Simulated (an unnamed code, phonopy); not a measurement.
## NaCl: free energy at 300 K against volume, fitted and tested on a withheld row

The database entry behind the starting cell differs from later determinations by our own check (an axis about 0.4 % short against later determinations), so it need not match the best structure at ambient conditions.

System: NaCl, 1 Na and 1 Cl in the cell, space group Fm-3m. From the study “Quasi-harmonic thermodynamics of NaCl (Fm-3m)”.

Method: DFT LDA, scalar-relativistic, plane waves, PAW (unnamed code).

Computed values, one withheld:

| volume (Å³/atom) | free energy at 300 K (meV/atom) |
| --- | --- |
| 20.398 | 8.22 |
| 20.705 | 6.71 |
| 20.944 | 6.12 |
| 21.505 | ? |
| 22.081 | 9.29 |
| 22.672 | 14.13 |
| 23.279 | 20.86 |

**Question.** Choose a law, fit it, and give the withheld free energy at 300 K (volume = 21.505 Å³/atom).

**Law.** Energy against volume follows the Birch–Murnaghan form, which is a polynomial in the Eulerian strain: third order, a cubic in t = (V/21.505)^(−2/3) − 1. In symbols, E = c0 + c1 t + c2 t² + c3 t³, with free energy at 300 K in meV/atom.

**Fit.** Least squares on 6 rows gives c0 = 6.5521, c1 = -92.0961, c2 = 3761.6 and c3 = 2914.07.

| volume (Å³/atom) | t | computed | fit | computed − fit |
| --- | --- | --- | --- | --- |
| 20.398 | 0.03586 | 8.22 | 8.221 | -0.001 |
| 20.705 | 0.025596 | 6.71 | 6.708 | 0.002 |
| 20.944 | 0.017778 | 6.12 | 6.120 | 0.000 |
| 22.081 | -0.017467 | 9.29 | 9.293 | -0.003 |
| 22.672 | -0.034617 | 14.13 | 14.127 | 0.003 |
| 23.279 | -0.051472 | 20.86 | 20.861 | -0.001 |

The slope vanishes at t = 0.01207, so the minimum lies at V = 21.505 × (1 + t)^(−3/2) = 21.12 Å³/atom. There B = V d²E/dV² = (4/9)(1 + t)² (d²E/dt²) / V = 26.7 GPa.

**Prediction.** At volume = 21.505 Å³/atom, t = 0, so the law predicts 6.552 meV/atom. The computed value is 6.55 meV/atom, within one unit of its last digit of the prediction. The row lies between fitted rows, so this is an interpolation. The miss is of the size of the rounding of the printed values.

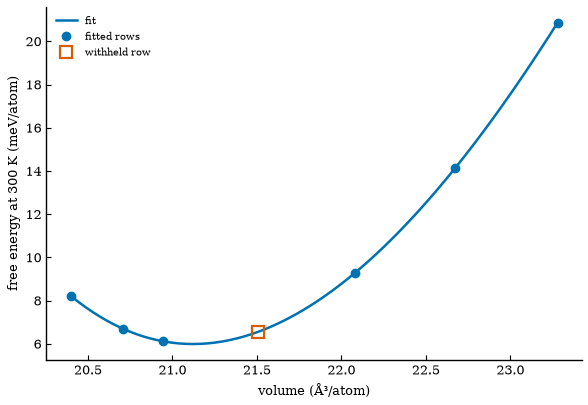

The rows, the fitted law and the withheld row.

Wall times in the study that this comes from, which may hold more runs than are used here (unnamed code, LDA, NaCl, 2 atoms), all on 4 threads of AMD EPYC 9R45 (Zen 5), shared host:

| run | k-mesh | cutoff | q-mesh | runs | wall time |
| --- | --- | --- | --- | --- | --- |
| SCF | 6×6×6 | 420 eV | – | 1 | 0.17 s |
| cell relaxation | 8×8×8 | 420 eV | – | 3 | 0.35 to 0.76 s each |
| DFPT phonons and thermal expansion | 8×8×8 | 487.2 eV | 2×2×2 | 1 | 40 s |

[Hosts, paths, dates, database ids (printed as entryN), source tags and the programs' standing remarks are cut or masked in the printed files.]

[A step with changed settings may run another functional than the one named; its input shows which.]
